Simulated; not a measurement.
## BaTiO$_{3}$: a failed or faulty run and its cure

System: BaTiO$_{3}$ (P4mm, 10 atoms in the cell).
Method of run A: DFT, PBE, plane waves, PAW, PAW set soft_1, Ueff = 4 eV on Ti d, no spin polarisation.

The structure derives from an entry of the Crystallography Open Database. Some settings of this run were made unusual or wrong on purpose. Text and figures count atoms from 1; the logs count them from 0 in places.

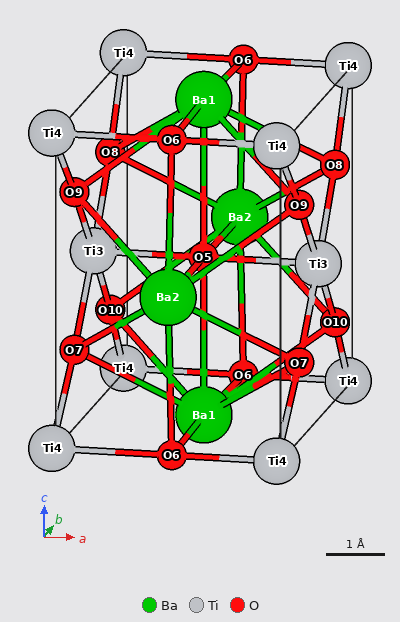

Fig. 1: The structure as given in the input (ball-and-stick view of the cell of the calculation, seen slightly off an axis; atoms are numbered from 1 in the order of the input). An atom can appear more than once, as a periodic image.

Input file, run A:
```yaml
crystal:
  lattice:
    - [-4.0288515463, 0.0, 0.0]
    - [0.0, 4.0288515463, 4.0288515463]
    - [0.0, 4.0288515463, -4.0288515463]
  atoms:
    - { symbol: Ba, position: [0.4998775383, 0.5, 0.0] }
    - { symbol: Ba, position: [0.4998775383, 0.0, 0.5] }
    - { symbol: Ti, position: [1.008436787, 0.5, 0.5] }
    - { symbol: Ti, position: [0.9825236952, 0.0, 0.0] }
    - { symbol: O, position: [0.4980137796, 0.5, 0.5] }
    - { symbol: O, position: [0.5166802342, 0.0, 0.0] }
    - { symbol: O, position: [0.0036133458, 0.25, 0.25] }
    - { symbol: O, position: [0.0036133458, 0.75, 0.75] }
    - { symbol: O, position: [0.0036133458, 0.25, 0.75] }
    - { symbol: O, position: [0.0036133458, 0.75, 0.25] }
basis:
  ecutwfc: "120 eV"
kpoints:
  mp_grid: { grid: [8, 6, 6] }
hamiltonian:
  xc: pbe
  pseudopotentials: { kind: paw, paw: { folder: soft_1 } }
  hubbard: { sites: [{ species: Ti, l: d, u_eff: 4.0 }] }
scf:
  occupations: { method: gaussian, width: 0.05 }
  max_iter: 50
output:
  forces: true
  eigenvalues: true
  stress: true
```

Command:
```bash
dft run input.yaml --threads 4 --pin off --max-ram 8192MiB --backend cpu --events-out ev --progress --plain --runs-dir out
```

Hardware: 4 threads of AMD EPYC (Zen 5), 16 GiB of memory available, shared host.

Output, shortened to warnings, some set-up lines, iterations and results (run A):
```
Warning: basis.ecutwfc = 120 eV is below the records' recommended 420 eV, and the density's cutoff is lower with it unless basis.ecutrho_ratio is high enough to keep the records' density cutoff: compare with a run at a higher cutoff
Basis set: ecut = 120 eV, 375 PW (Γ), exchange–correlation on 30×48×48 points (8 copies of the dense FFT grid, shifted against one another)
Symmetry: 8 space group operations
k-points: 50 of 288 (time reversal used)
Initial density: superposition of atomic densities (chi_scale 0.1, normalization cell, long waves of neutral atoms under a Hubbard term (reshape's long-wave potential 0.00 eV rms, cloud 2.81 Å wide))
[...]
SCF iter   1: F=—  HF=-20100.497335 eV  |F-HF|=—  |Δ(HF+E_count)|=         —  Δρ=4.60e-1  dr2=1.73e2  ethr=3.10e-3  ⟨swp⟩=9.6  Hψ=11436  notcnv=0  defer=7
SCF iter   2: F=—  HF=-20040.095619 eV  |F-HF|=—  |Δ(HF+E_count)|=    6.04e1  Δρ=2.22e-1  dr2=3.73e1  ethr=3.10e-3  ⟨swp⟩=3.5  Hψ=6474  notcnv=0  defer=179
SCF iter   3: F=—  HF=-20020.577234 eV  |F-HF|=—  |Δ(HF+E_count)|=    1.95e1  Δρ=3.63e-2  dr2=1.61e0  ethr=3.10e-3  ⟨swp⟩=4.9  Hψ=6859  notcnv=0  defer=163
SCF iter   4: F=—  HF=-20020.096538 eV  |F-HF|=—  |Δ(HF+E_count)|=   4.81e-1  Δρ=8.41e-3  dr2=1.02e-1  ethr=2.02e-3  ⟨swp⟩=5.5  Hψ=7291  notcnv=0  defer=188
SCF iter   5: F=—  HF=-20020.127201 eV  |F-HF|=—  |Δ(HF+E_count)|=   3.07e-2  Δρ=1.68e-3  dr2=6.21e-3  ethr=1.28e-4  ⟨swp⟩=3.9  Hψ=4132  notcnv=0  defer=186
SCF iter   6: F=—  HF=-20020.126385 eV  |F-HF|=—  |Δ(HF+E_count)|=   8.16e-4  Δρ=6.85e-4  dr2=8.31e-4  ethr=7.76e-6  ⟨swp⟩=2.1  Hψ=3550  notcnv=0  defer=186
SCF iter   7: F=—  HF=-20020.126313 eV  |F-HF|=—  |Δ(HF+E_count)|=   7.27e-5  Δρ=1.14e-4  dr2=2.08e-5  ethr=1.04e-6  ⟨swp⟩=2.0  Hψ=3498  notcnv=0  defer=185
SCF iter   8: F=—  HF=-20020.126311 eV  |F-HF|=—  |Δ(HF+E_count)|=   2.20e-6  Δρ=2.96e-5  dr2=2.11e-6  ethr=2.60e-8  ⟨swp⟩=2.0  Hψ=3960  notcnv=0  defer=185
SCF iter   9: F=-20020.126310 eV  HF=-20020.126310 eV  |F-HF|=1.85e-8  |Δ(HF+E_count)|=   5.75e-7  Δρ=6.18e-6  dr2=6.81e-8  ethr=1.25e-10  ⟨swp⟩=17.1  Hψ=14639  notcnv=0
SCF 1 converged in 9 iterations: F = -20020.126310 eV  dr2 = 6.81e-8
SCF converged after 9 iterations
Free energy (F): -20020.126310 eV
Harris-Foulkes:  -20020.126310 eV  (|F-HF|=1.85e-8)
Internal energy: -20020.126310 eV  (E = F + TS)
E sigma→0 (E₀):  -20020.126310 eV
Fermi energy:    12.889131 eV
--- Per-component energies (eV) ---
  E_band       = -422.833392
  E_kinetic    = 2036.267184
  E_local      = -3671.350020  (includes V_loc(G=0)·N_el)
  E_nonlocal   = 349.414252
  E_hartree    = 1266.362196
  E_xc         = -1142.425800
  E_vxc        = -1205.449274  (∫ρ·V_xc dr)
  E_hubbard    = 5.984473  (on-site DFT+U / exact-exchange correction)
  E_vhub       = 4.637775  (the Hubbard potential's part of the band-sum identity)
  E_paw        = -13264.094641  (= ΣΔE_a)
  E_vpaw       = -468.994012  (= ΣTr[D̂ρ^β])
  E_aug_tail   = -0.071569  (compensation charges beyond the density's cutoff)
  E_ewald      = -5600.212386
  E_smearing   = -0.000000  (= −TS)
  E_closure    = 0.000000  (closes the sum)
  Σ components = -20020.126310   (vs F -20020.126310, Δ=0.00e0)
--- Forces (eV/Å), atoms counted from 1 ---
  atom   1  Ba    -0.21273415     0.00000000    -0.00000000
  atom   2  Ba    -0.21273415     0.00000000     0.00000000
  atom   3  Ti    -1.34050740    -0.00000000     0.00000000
  atom   4  Ti     4.51986718     0.00000000    -0.00000000
  atom   5  O      1.05200146     0.00000000     0.00000000
  atom   6  O     -3.55361263    -0.00000000    -0.00000000
  atom   7  O     -0.05803060     0.05881014     0.00000000
  atom   8  O     -0.05803060    -0.05881014     0.00000000
  atom   9  O     -0.05803060    -0.00000000     0.05881014
  atom  10  O     -0.05803060    -0.00000000    -0.05881014
  max |Σ_I F_I| component: 2.02e-2 eV/Å
--- Stress (GPa, compression-positive) ---
      -15.308268      -0.000000       0.000000
       -0.000000     -10.239161       0.000000
       -0.000000       0.000000     -10.239161
  P = ⅓ Tr σ = -11.9289 GPa (-119.289 kbar)
Occupation matrices written to [file]
```

What went wrong, and how is the input to be mended?

Answer. A setting was made wrong on purpose: a cutoff far too low (`basis.ecutwfc`). The plane-wave basis is far from complete, so energies, forces and above all the stress are wrong. The program still converged, but the numbers can't be taken as results for the intended system. Warnings of the run: the cutoff is below the recommended one.

A run of the same system that converges differs from this input as follows (lines with − go, lines with + come):
```diff
-  ecutwfc: "120 eV"
+  ecutwfc: 520.0
-  max_iter: 50
```

Output, shortened to warnings, some set-up lines, iterations and results (run B):
```
Basis set: ecut = 520 eV, 3531 PW (Γ), exchange–correlation on 60×90×90 points (8 copies of the dense FFT grid, shifted against one another)
Symmetry: 8 space group operations
k-points: 50 of 288 (time reversal used)
Initial density: superposition of atomic densities (chi_scale 0.1, normalization cell, long waves of neutral atoms under a Hubbard term (reshape's long-wave potential 0.00 eV rms, cloud 2.81 Å wide))
[...]
SCF iter   1: F=—  HF=-20314.046968 eV  |F-HF|=—  |Δ(HF+E_count)|=         —  Δρ=6.08e-2  dr2=7.27e0  ethr=3.10e-3  ⟨swp⟩=8.1  Hψ=10393  notcnv=0
SCF iter   2: F=—  HF=-20312.732138 eV  |F-HF|=—  |Δ(HF+E_count)|=    1.31e0  Δρ=3.01e-2  dr2=1.24e0  ethr=3.10e-3  ⟨swp⟩=3.4  Hψ=5843  notcnv=0  defer=138
SCF iter   3: F=—  HF=-20312.605181 eV  |F-HF|=—  |Δ(HF+E_count)|=   1.27e-1  Δρ=1.41e-2  dr2=3.25e-1  ethr=1.55e-3  ⟨swp⟩=2.2  Hψ=3772  notcnv=0  defer=138
SCF iter   4: F=—  HF=-20312.595411 eV  |F-HF|=—  |Δ(HF+E_count)|=   9.77e-3  Δρ=7.47e-3  dr2=6.76e-2  ethr=4.06e-4  ⟨swp⟩=2.2  Hψ=4242  notcnv=0  defer=136
SCF iter   5: F=—  HF=-20312.594455 eV  |F-HF|=—  |Δ(HF+E_count)|=   9.56e-4  Δρ=1.75e-3  dr2=4.01e-3  ethr=8.45e-5  ⟨swp⟩=2.5  Hψ=4096  notcnv=0  defer=118
SCF iter   6: F=—  HF=-20312.595773 eV  |F-HF|=—  |Δ(HF+E_count)|=   1.32e-3  Δρ=7.42e-4  dr2=8.03e-4  ethr=5.01e-6  ⟨swp⟩=2.1  Hψ=4193  notcnv=0  defer=116
SCF iter   7: F=—  HF=-20312.595812 eV  |F-HF|=—  |Δ(HF+E_count)|=   3.90e-5  Δρ=3.88e-4  dr2=2.47e-4  ethr=1.00e-6  ⟨swp⟩=2.0  Hψ=3393  notcnv=0  defer=116
SCF iter   8: F=—  HF=-20312.595791 eV  |F-HF|=—  |Δ(HF+E_count)|=   2.11e-5  Δρ=5.70e-5  dr2=3.19e-6  ethr=3.09e-7  ⟨swp⟩=2.4  Hψ=3637  notcnv=0  defer=116
SCF iter   9: F=—  HF=-20312.595795 eV  |F-HF|=—  |Δ(HF+E_count)|=   3.99e-6  Δρ=2.81e-5  dr2=9.86e-7  ethr=3.98e-9  ⟨swp⟩=2.1  Hψ=4159  notcnv=0  defer=114
SCF iter  10: F=-20312.595795 eV  HF=-20312.595795 eV  |F-HF|=1.01e-8  |Δ(HF+E_count)|=   1.52e-7  Δρ=8.03e-6  dr2=9.73e-8  ethr=1.25e-10  ⟨swp⟩=11.5  Hψ=12957  notcnv=0
SCF 1 converged in 10 iterations: F = -20312.595795 eV  dr2 = 9.73e-8
SCF converged after 10 iterations
Free energy (F): -20312.595795 eV
Harris-Foulkes:  -20312.595795 eV  (|F-HF|=1.01e-8)
Internal energy: -20312.595795 eV  (E = F + TS)
E sigma→0 (E₀):  -20312.595795 eV
Fermi energy:    11.320168 eV
--- Per-component energies (eV) ---
  E_band       = -310.289730
  E_kinetic    = 1888.491059
  E_local      = -4390.173531  (includes V_loc(G=0)·N_el)
  E_nonlocal   = 612.042943
  E_hartree    = 1679.188191
  E_xc         = -1065.223478
  E_vxc        = -1104.558178  (∫ρ·V_xc dr)
  E_hubbard    = 6.694915  (on-site DFT+U / exact-exchange correction)
  E_vhub       = 4.671050  (the Hubbard potential's part of the band-sum identity)
  E_paw        = -13443.404692  (= ΣΔE_a)
  E_vpaw       = -679.133436  (= ΣTr[D̂ρ^β])
  E_aug_tail   = 0.001183  (compensation charges beyond the density's cutoff)
  E_ewald      = -5600.212386
  E_smearing   = -0.000000  (= −TS)
  E_closure    = 0.000000  (closes the sum)
  Σ components = -20312.595795   (vs F -20312.595795, Δ=0.00e0)
--- Forces (eV/Å), atoms counted from 1 ---
  atom   1  Ba     0.01086438     0.00000000     0.00000000
  atom   2  Ba     0.01086438     0.00000000    -0.00000000
  atom   3  Ti    -0.01998142     0.00000000     0.00000000
  atom   4  Ti    -0.09145083    -0.00000000     0.00000000
  atom   5  O     -0.02528596    -0.00000000     0.00000000
  atom   6  O      0.17138862     0.00000000     0.00000000
  atom   7  O     -0.01410924     0.01166512     0.00000000
  atom   8  O     -0.01410924    -0.01166512     0.00000000
  atom   9  O     -0.01410924     0.00000000     0.01166512
  atom  10  O     -0.01410924     0.00000000    -0.01166512
  max |Σ_I F_I| component: 3.78e-5 eV/Å
--- Stress (GPa, compression-positive) ---
        1.470249       0.000000      -0.000000
        0.000000       0.236180       0.000000
       -0.000000       0.000000       0.236180
  P = ⅓ Tr σ = 0.6475 GPa (6.475 kbar)
Occupation matrices written to [file]
```

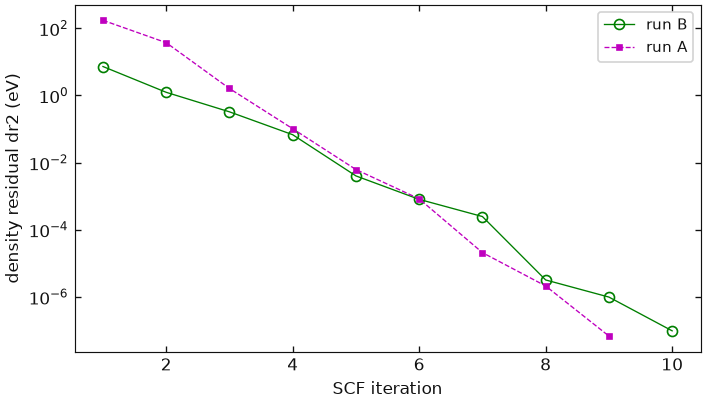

Fig. 2: Convergence of the two runs: density residual dr2 against the SCF iteration. Run B takes 10 iterations in all, and run A takes 9.

The two runs side by side:

| quantity | run A | run B |
| --- | --- | --- |
| outcome | converged | converged |
| free energy per atom (eV) | −2002.0126 | −2031.2596 |
| gap on the mesh (eV) | 2.54 | 2.25 |
| pressure (GPa) | −11.93 | 0.65 |
| largest force (eV/Å) | 4.520 | 0.171 |
| SCF iterations | 9 | 10 |
| irreducible k-points | 50 | 50 |
| plane waves at Γ | 375 | 3531 |
| wall time (shared host) | 1.7 s | 4.8 s |

The free energy of run B is 29246.9 meV per atom lower, which comes mainly from the change of cutoff or grids; a solver setting shouldn't move a converged energy. The gap on the mesh goes from 2.54 to 2.25 eV. The pressure goes from −11.93 to 0.65 GPa. The largest force goes from 4.520 to 0.171 eV/Å. More plane waves can only lower the energy of a fixed Hamiltonian, so the higher cutoff gives the lower value. The lower cutoff gives the lower pressure, as an incomplete plane-wave basis does (Pulay stress). The SCF takes 10 iterations against 9. The plane waves at Γ go from 375 to 3531.
